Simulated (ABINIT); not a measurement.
**BN (P6_3mc): G0W0 in ABINIT against the bands in the screening**

Wanted: the cheapest bands in the screening that holds the gap of BN (P6_3mc).

Calculated with ABINIT 10.8.3; PBEsol and many-body steps on it, plane waves.

The database entry behind the starting cell has ideal inner coordinates that were not refined, so it need not match the best structure at ambient conditions.

## Step 1: The starting structure

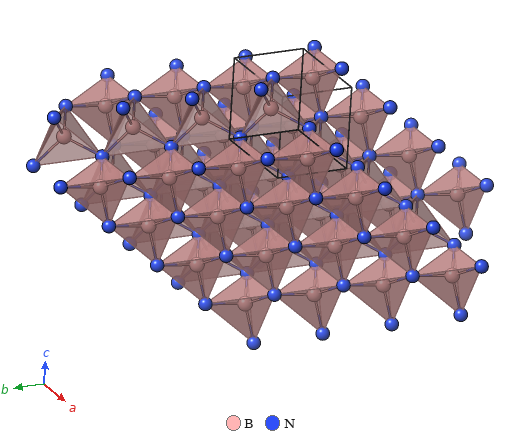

The starting structure, seen from a free direction (boron pink, nitrogen blue). 4×4×1 cells are drawn. Some periodic images of atoms are drawn too.

The cell and positions come from the Crystallography Open Database and are kept as given unless a step says otherwise. This is not the form that BN usually takes at ambient conditions.

## Step 2: Screening, 3×3×2 mesh, 16 bands, screening to 106.1 eV

This step: ABINIT 10.8.3; RPA screening on PBEsol, plane waves, norm-conserving pseudopotentials.

The RPA dielectric matrix is built and inverted for each q.

File run.abi:

```
acell 3*1.0 Angstrom
rprim 
  2.536000000002 -0.000000000000 0.000000000000
  -1.268000000000 2.196240423999 0.000000000000
  0.000000000000 0.000000000000 4.199000000000
ntypat 2
znucl 5 7
natom 4
typat 1 1 2 2
xred 
  0.666666666667 0.333333333333 0.000000000000
  0.333333333333 0.666666666667 0.500000000000
  0.666666666667 0.333333333333 0.375000000000
  0.333333333333 0.666666666667 0.875000000000
pp_dirpath "pseudos"
pseudos "B.upf, N.upf"
ecut 36
ngkpt 3 3 2
nshiftk 1
shiftk 0 0 0
kptopt 1
chksymbreak 0
istwfk *1
occopt 1
irdwfk 1
optdriver 3
nband 16
ecuteps 3.9
inclvkb 2
awtr 1
symchi 1
indata_prefix "in"
outdata_prefix "out"
tmpdata_prefix "tmp"
```

The run is started by

```bash
OMP_NUM_THREADS=1 mpirun -n 4 abinit run.abi > log
```

The log of the run:

```text
.Version 10.8.3 of ABINIT. v10.8.2 released Aug 2026.

 Symmetries : space group P6_3 m c (#186); Bravais hP (primitive hexag.)
[... echo of the input left out ...]
== DATASET  1 ==================================================================
-   mpi_nproc: 4, omp_nthreads: 1 (-1 if OMP is not activated)

--- !DatasetInfo
iteration_state: {dtset: 1, }
dimensions: {natom: 4, nkpt: 6, mband: 16, nsppol: 1, nspinor: 1, nspden: 1, mpw: 1677, }
cutoff_energies: {ecut:  36.0, pawecutdg:  -1.0, }
electrons: {nelect:   1.60000000E+01, charge:   0.00000000E+00, occopt:   1.00000000E+00, tsmear:   1.00000000E-02, }

 SCREENING: Calculation of the susceptibility and dielectric matrices

 Based on a program developped by R.W. Godby, V. Olevano, G. Onida, and L. Reining.
 Incorporated in ABINIT by V. Olevano, G.-M. Rignanese, and M. Torrent.
.Using double precision arithmetic ; gwpc =  8

[... cell and pseudopotentials left out ...]
--------------------------------------------------------------------------------

 ==== K-mesh for the wavefunctions ====
 Number of points in the irreducible wedge :     6
[... list of points left out ...]
 Together with 12 symmetry operations and time-reversal symmetry
 yields    18 points in the full Brillouin Zone.

 ==== Q-mesh for the screening function ====
 Number of points in the irreducible wedge :     6
[... list of points left out ...]
 Together with 12 symmetry operations and time-reversal symmetry
 yields    18 points in the full Brillouin Zone.

 setmesh: FFT mesh size selected  =    15x   15x   30
          total number of points  =         6750

 vcoul_init : cutoff-mode = AUXILIARY_FUNCTION
 q-points for optical limit:   1
     1)      0.000010    0.000020    0.000030

- screening: taking advantage of time-reversal symmetry
- Maximum band index for partially occupied states nbvw = 8
- Remaining bands to be divided among processors   nbcw = 8
- Number of bands treated by each node ~2

 Number of electrons calculated from density =   16.0000; Expected =   16.0000
 average of density, n =  0.101379
 r_s =    1.3304
 omega_plasma =   30.7135 [eV]

 calculating chi0 at frequencies [eV] :
  1    0.000000E+00    0.000000E+00
  2    0.000000E+00    3.071353E+01

--------------------------------------------------------------------------------
  q-point number  1        q = ( 0.000000, 0.000000, 0.000000) [r.l.u.]
--------------------------------------------------------------------------------
[... chi0 elements left out ...]
 For q-point:  0.000010 0.000020 0.000030
  dielectric constant =   5.0717
  dielectric constant without local fields =   5.2639

  Average fulfillment of the sum rule on Im[epsilon] for q-point    1 :     22.82  [%]
[... wings left out ...]
  q-point number  2        q = ( 0.333333, 0.000000, 0.000000) [r.l.u.]
--------------------------------------------------------------------------------
[... chi0 elements left out ...]
  Average fulfillment of the sum rule on Im[epsilon] for q-point    2 :     32.85  [%]

 [... 4 further q-points ...]
```

It took 3.1 s on 4 MPI ranks of Arm Neoverse N1, shared host; peak memory 0.22 GiB.

Numbers from this step:

| Property | Result |
| --- | --- |
| ε∞ with local fields, on this mesh, along the program's q direction | 5.072 |
| the same without local fields | 5.264 |
| plasma frequency | 30.71 eV |
| plane waves in the screening matrix | 55 |

Local fields lower ε∞ by 4 %. On a Γ-centred mesh this coarse the value itself is usually too large, while a short band sum pulls it down.

## Step 3: 16 bands

The self-energy is evaluated for the states that the input lists, and the levels follow from it, in one-shot runs by the linearised quasiparticle equation.

This step: G0W0 on PBEsol, plane waves, norm-conserving pseudopotentials.

run.abi: that of step 2 with these lines changed.

```diff
@@ -25,8 +25,17 @@
 irdwfk 1
-optdriver 3
-nband 16
+optdriver 4
+nband 17
+gwcalctyp 0
+ecutsigx 36
+symsigma 1
+nkptgw 2
+kptgw 
+  0.0000000000 0.0000000000 0.0000000000
+  0.3333333333 0.3333333333 0.0000000000
+bdgw 
+  7 10
+  7 11
 ecuteps 3.9
-inclvkb 2
-awtr 1
-symchi 1
+irdscr 1
+ppmodel 1
 indata_prefix "in"
```

The log of the run:

```text
.Version 10.8.3 of ABINIT. v10.8.2 released Aug 2026.

 Symmetries : space group P6_3 m c (#186); Bravais hP (primitive hexag.)
[... echo of the input left out ...]
== DATASET  1 ==================================================================
-   mpi_nproc: 4, omp_nthreads: 1 (-1 if OMP is not activated)

--- !DatasetInfo
iteration_state: {dtset: 1, }
dimensions: {natom: 4, nkpt: 6, mband: 17, nsppol: 1, nspinor: 1, nspden: 1, mpw: 1677, }
cutoff_energies: {ecut:  36.0, pawecutdg:  -1.0, }
electrons: {nelect:   1.60000000E+01, charge:   0.00000000E+00, occopt:   1.00000000E+00, tsmear:   1.00000000E-02, }

 SIGMA: Calculation of the GW corrections

 Based on a program developped by R.W. Godby, V. Olevano, G. Onida, and L. Reining.
 Incorporated in ABINIT by V. Olevano, G.-M. Rignanese, and M. Torrent.
.Using double precision arithmetic ; gwpc =  8

[... cell and pseudopotentials left out ...]
--------------------------------------------------------------------------------

 ==== K-mesh for the wavefunctions ====
 Number of points in the irreducible wedge :     6
[... list of points left out ...]
 Together with 12 symmetry operations and time-reversal symmetry
 yields    18 points in the full Brillouin Zone.

 ==== Q-mesh for screening function ====
 Number of points in the irreducible wedge :     6
[... list of points left out ...]
 Together with 12 symmetry operations and time-reversal symmetry
 yields    18 points in the full Brillouin Zone.

 vcoul_init : cutoff-mode = AUXILIARY_FUNCTION
 q-points for optical limit:   1
     1)      0.000010    0.000020    0.000030
 setmesh: FFT mesh size selected  =    27x   27x   48
          total number of points  =        34992

 Number of electrons calculated from density =   16.0000; Expected =   16.0000
 average of density, n =  0.101379
 r_s =    1.3304
 omega_plasma =   30.7135 [eV]

 === KS Band Gaps ===
  >>>> For spin  1
   Minimum direct gap =   8.4459 [eV], located at k-point      :   0.0000  0.0000  0.0000
   Fundamental gap    =   5.0411 [eV], Top of valence bands at :   0.0000  0.0000  0.0000
                                       Bottom of conduction at :   0.3333  0.3333  0.0000
 SIGMA fundamental parameters:
 PLASMON POLE MODEL  1
 number of plane-waves for SigmaX                 1677
 number of plane-waves for SigmaC and W             55
 number of plane-waves for wavefunctions          1677
 number of bands                                    17
 number of independent spin polarizations            1
 number of spinorial components                      1
 number of k-points in IBZ                           6
 number of q-points in IBZ                           6
 number of symmetry operations                      12
 number of k-points in BZ                           18
 number of q-points in BZ                           18
 number of frequencies for dSigma/dE                 9
 frequency step for dSigma/dE [eV]                0.25
 number of omega for Sigma on real axis              0
 max omega for Sigma on real axis  [eV]           0.00
 zcut for avoiding poles [eV]                     0.10

 EPSILON^-1 parameters (SCR file):
 dimension of the eps^-1 matrix on file             55
 dimension of the eps^-1 matrix used                55
 number of plane-waves for wavefunctions          1677
 number of bands                                    16
 number of q-points in IBZ                           6
 number of frequencies                               2
 number of real frequencies                          1
 number of imag frequencies                          1

 matrix elements of self-energy operator (all in [eV])

 Perturbative Calculation

--- !SelfEnergy_ee
iteration_state: {dtset: 1, }
kpoint     : [   0.000,    0.000,    0.000, ]
spin       : 1
KS_gap     :    8.446
QP_gap     :   11.032
Delta_QP_KS:    2.586
data: !SigmaeeData |
     Band     E0 <VxcDFT>   SigX SigC(E0)      Z dSigC/dE  Sig(E)    E-E0       E
        7   8.522 -18.525 -22.211   4.098   0.836  -0.197 -18.181   0.344   8.866
        8   8.522 -18.525 -22.211   4.098   0.836  -0.197 -18.181   0.344   8.866
        9  16.968 -13.576  -6.745  -3.414   0.857  -0.166 -10.646   2.930  19.898
       10  16.968 -13.576  -6.745  -3.414   0.857  -0.166 -10.646   2.930  19.898

--- !SelfEnergy_ee
iteration_state: {dtset: 1, }
kpoint     : [   0.333,    0.333,    0.000, ]
spin       : 1
KS_gap     :   10.530
QP_gap     :   13.126
Delta_QP_KS:    2.596
data: !SigmaeeData |
     Band     E0 <VxcDFT>   SigX SigC(E0)      Z dSigC/dE  Sig(E)    E-E0       E
        7   3.033 -16.107 -21.018   4.562   0.818  -0.222 -16.392  -0.284   2.749
        8   3.033 -16.108 -21.018   4.562   0.818  -0.222 -16.392  -0.284   2.749
        9  13.563 -12.056  -6.379  -3.019   0.870  -0.150  -9.744   2.312  15.875
       10  22.069 -15.753  -7.525  -4.193   0.827  -0.209 -12.416   3.337  25.406
       11  22.069 -15.753  -7.525  -4.193   0.827  -0.209 -12.416   3.337  25.406

== END DATASET(S) ==============================================================
================================================================================

 -outvars: echo values of variables after computation  --------
           etotal      0.0000000000E+00
            nband          17
             nkpt           6
          spgroup         186
 [... the other variables as echoed above ...]

 Calculation completed.
```

The job ended after 3.1 s (4 MPI ranks; peak memory 0.23 GiB; 12 s of CPU time).

This step gave:

| Property | Result |
| --- | --- |
| G0W0 gap on the points computed | 7.009 eV |
| starting gap on the mesh | 5.041 eV |
| k of the valence top | 0, 0, 0 |
| k of the conduction bottom | 0.3333, 0.3333, 0 |
| Z at the valence top | 0.836 |
| Z at the conduction bottom | 0.87 |
| least direct G0W0 gap on the computed points | 11.03 eV |

The gap on the mesh goes from 5.04 eV to 7.01 eV, a correction of +1.97 eV.

## Step 4: Screening, 3×3×2 mesh, 17 bands, screening to 106.1 eV

This step: RPA screening on PBEsol, plane waves, norm-conserving pseudopotentials.

run.abi: that of step 3 with these lines changed.

```diff
@@ -25,17 +25,8 @@
 irdwfk 1
-optdriver 4
+optdriver 3
 nband 17
-gwcalctyp 0
-ecutsigx 36
-symsigma 1
-nkptgw 2
-kptgw 
-  0.0000000000 0.0000000000 0.0000000000
-  0.3333333333 0.3333333333 0.0000000000
-bdgw 
-  7 10
-  7 11
 ecuteps 3.9
-irdscr 1
-ppmodel 1
+inclvkb 2
+awtr 1
+symchi 1
 indata_prefix "in"
```

The log of the run:

```text
.Version 10.8.3 of ABINIT. v10.8.2 released Aug 2026.

 Symmetries : space group P6_3 m c (#186); Bravais hP (primitive hexag.)
[... echo of the input left out ...]
== DATASET  1 ==================================================================
-   mpi_nproc: 4, omp_nthreads: 1 (-1 if OMP is not activated)

--- !DatasetInfo
iteration_state: {dtset: 1, }
dimensions: {natom: 4, nkpt: 6, mband: 17, nsppol: 1, nspinor: 1, nspden: 1, mpw: 1677, }
cutoff_energies: {ecut:  36.0, pawecutdg:  -1.0, }
electrons: {nelect:   1.60000000E+01, charge:   0.00000000E+00, occopt:   1.00000000E+00, tsmear:   1.00000000E-02, }

 SCREENING: Calculation of the susceptibility and dielectric matrices

 Based on a program developped by R.W. Godby, V. Olevano, G. Onida, and L. Reining.
 Incorporated in ABINIT by V. Olevano, G.-M. Rignanese, and M. Torrent.
.Using double precision arithmetic ; gwpc =  8

[... cell and pseudopotentials left out ...]
--------------------------------------------------------------------------------

 ==== K-mesh for the wavefunctions ====
 Number of points in the irreducible wedge :     6
[... list of points left out ...]
 Together with 12 symmetry operations and time-reversal symmetry
 yields    18 points in the full Brillouin Zone.

 ==== Q-mesh for the screening function ====
 Number of points in the irreducible wedge :     6
[... list of points left out ...]
 Together with 12 symmetry operations and time-reversal symmetry
 yields    18 points in the full Brillouin Zone.

 setmesh: FFT mesh size selected  =    15x   15x   30
          total number of points  =         6750

 vcoul_init : cutoff-mode = AUXILIARY_FUNCTION
 q-points for optical limit:   1
     1)      0.000010    0.000020    0.000030

- screening: taking advantage of time-reversal symmetry
- Maximum band index for partially occupied states nbvw = 8
- Remaining bands to be divided among processors   nbcw = 9
- Number of bands treated by each node ~2

 Number of electrons calculated from density =   16.0000; Expected =   16.0000
 average of density, n =  0.101379
 r_s =    1.3304
 omega_plasma =   30.7135 [eV]

 calculating chi0 at frequencies [eV] :
  1    0.000000E+00    0.000000E+00
  2    0.000000E+00    3.071353E+01

--------------------------------------------------------------------------------
  q-point number  1        q = ( 0.000000, 0.000000, 0.000000) [r.l.u.]
--------------------------------------------------------------------------------
[... chi0 elements left out ...]
 For q-point:  0.000010 0.000020 0.000030
  dielectric constant =   5.1137
  dielectric constant without local fields =   5.3149

  Average fulfillment of the sum rule on Im[epsilon] for q-point    1 :     24.49  [%]
[... wings left out ...]
  q-point number  2        q = ( 0.333333, 0.000000, 0.000000) [r.l.u.]
--------------------------------------------------------------------------------
[... chi0 elements left out ...]
  Average fulfillment of the sum rule on Im[epsilon] for q-point    2 :     36.24  [%]

 [... 4 further q-points ...]
```

It took 3.1 s on 4 MPI ranks; peak memory 0.27 GiB.

This step gave:

| Property | Result |
| --- | --- |
| ε∞ with local fields, on this mesh, along the program's q direction | 5.114 |
| the same without local fields | 5.315 |
| plasma frequency | 30.71 eV |
| plane waves in the screening matrix | 55 |

## Step 5: 17 bands

This step: G0W0 on PBEsol, plane waves, norm-conserving pseudopotentials.

run.abi: that of step 4 with these lines changed.

```diff
@@ -25,8 +25,17 @@
 irdwfk 1
-optdriver 3
+optdriver 4
 nband 17
+gwcalctyp 0
+ecutsigx 36
+symsigma 1
+nkptgw 2
+kptgw 
+  0.0000000000 0.0000000000 0.0000000000
+  0.3333333333 0.3333333333 0.0000000000
+bdgw 
+  7 10
+  7 11
 ecuteps 3.9
-inclvkb 2
-awtr 1
-symchi 1
+irdscr 1
+ppmodel 1
 indata_prefix "in"
```

The log of the run:

```text
.Version 10.8.3 of ABINIT. v10.8.2 released Aug 2026.

 Symmetries : space group P6_3 m c (#186); Bravais hP (primitive hexag.)
[... echo of the input left out ...]
== DATASET  1 ==================================================================
-   mpi_nproc: 4, omp_nthreads: 1 (-1 if OMP is not activated)

--- !DatasetInfo
iteration_state: {dtset: 1, }
dimensions: {natom: 4, nkpt: 6, mband: 17, nsppol: 1, nspinor: 1, nspden: 1, mpw: 1677, }
cutoff_energies: {ecut:  36.0, pawecutdg:  -1.0, }
electrons: {nelect:   1.60000000E+01, charge:   0.00000000E+00, occopt:   1.00000000E+00, tsmear:   1.00000000E-02, }

 SIGMA: Calculation of the GW corrections

 Based on a program developped by R.W. Godby, V. Olevano, G. Onida, and L. Reining.
 Incorporated in ABINIT by V. Olevano, G.-M. Rignanese, and M. Torrent.
.Using double precision arithmetic ; gwpc =  8

[... cell and pseudopotentials left out ...]
--------------------------------------------------------------------------------

 ==== K-mesh for the wavefunctions ====
 Number of points in the irreducible wedge :     6
[... list of points left out ...]
 Together with 12 symmetry operations and time-reversal symmetry
 yields    18 points in the full Brillouin Zone.

 ==== Q-mesh for screening function ====
 Number of points in the irreducible wedge :     6
[... list of points left out ...]
 Together with 12 symmetry operations and time-reversal symmetry
 yields    18 points in the full Brillouin Zone.

 vcoul_init : cutoff-mode = AUXILIARY_FUNCTION
 q-points for optical limit:   1
     1)      0.000010    0.000020    0.000030
 setmesh: FFT mesh size selected  =    27x   27x   48
          total number of points  =        34992

 Number of electrons calculated from density =   16.0000; Expected =   16.0000
[...]
number of omega for Sigma on real axis              0
 max omega for Sigma on real axis  [eV]           0.00
 zcut for avoiding poles [eV]                     0.10

 EPSILON^-1 parameters (SCR file):
 dimension of the eps^-1 matrix on file             55
 dimension of the eps^-1 matrix used                55
 number of plane-waves for wavefunctions          1677
 number of bands                                    17
 number of q-points in IBZ                           6
 number of frequencies                               2
 number of real frequencies                          1
 number of imag frequencies                          1

 matrix elements of self-energy operator (all in [eV])

 Perturbative Calculation

--- !SelfEnergy_ee
iteration_state: {dtset: 1, }
kpoint     : [   0.000,    0.000,    0.000, ]
spin       : 1
KS_gap     :    8.446
QP_gap     :   10.967
Delta_QP_KS:    2.521
data: !SigmaeeData |
     Band     E0 <VxcDFT>   SigX SigC(E0)      Z dSigC/dE  Sig(E)    E-E0       E
        7   8.522 -18.525 -22.211   4.155   0.836  -0.196 -18.133   0.392   8.914
        8   8.522 -18.525 -22.211   4.155   0.836  -0.196 -18.133   0.392   8.914
        9  16.968 -13.576  -6.745  -3.437   0.858  -0.165 -10.663   2.913  19.881
[...]
--- !SelfEnergy_ee
iteration_state: {dtset: 1, }
kpoint     : [   0.333,    0.333,    0.000, ]
spin       : 1
KS_gap     :   10.530
QP_gap     :   13.059
Delta_QP_KS:    2.529
data: !SigmaeeData |
     Band     E0 <VxcDFT>   SigX SigC(E0)      Z dSigC/dE  Sig(E)    E-E0       E
[...]
10  22.069 -15.753  -7.525  -4.228   0.829  -0.207 -12.437   3.315  25.384
       11  22.069 -15.753  -7.525  -4.228   0.829  -0.207 -12.437   3.316  25.385

== END DATASET(S) ==============================================================
================================================================================

 -outvars: echo values of variables after computation  --------
           etotal      0.0000000000E+00
            nband          17
             nkpt           6
          spgroup         186
 [... the other variables as echoed above ...]

 Calculation completed.
```

The job ended after 3.1 s (4 MPI ranks; peak memory 0.24 GiB; 12 s of CPU time).

Numbers from this step:

```
G0W0 gap on the points computed              : 6.938 eV
starting gap on the mesh                     : 5.041 eV
k of the valence top                         : 0, 0, 0
k of the conduction bottom                   : 0.3333, 0.3333, 0
Z at the valence top                         : 0.836
Z at the conduction bottom                   : 0.87
least direct G0W0 gap on the computed points : 10.97 eV
```

Against the run before, the gap moves by −0.071 eV.

[end of part 1 of 2]

[Paths, hosts, dates, memory and timing lines, banners, echoed tables and standing remarks are left out of the program output.]

[Logs are printed without paths, hosts, clocks, repeated set-up lines and the standing remarks that a program may print on its own settings, such as how far it seeks lower states.]

[Runs of the session that timed out or met a known fault of the program may be left out.]

[Hosts, paths, dates, database ids (printed as entryN), source tags and the programs' standing remarks are cut or masked in the printed files.]

[G0W0 gaps are taken among the corrected bands and points alone; a level outside them can change the order at an edge.]

[Where the unnamed code stands beside ABINIT at settings called matched, ABINIT's density can come from a denser mesh and the files from another edition; pairs whose starting gaps differed by over 0.03 eV were left out, so agreement reads better than it is.]
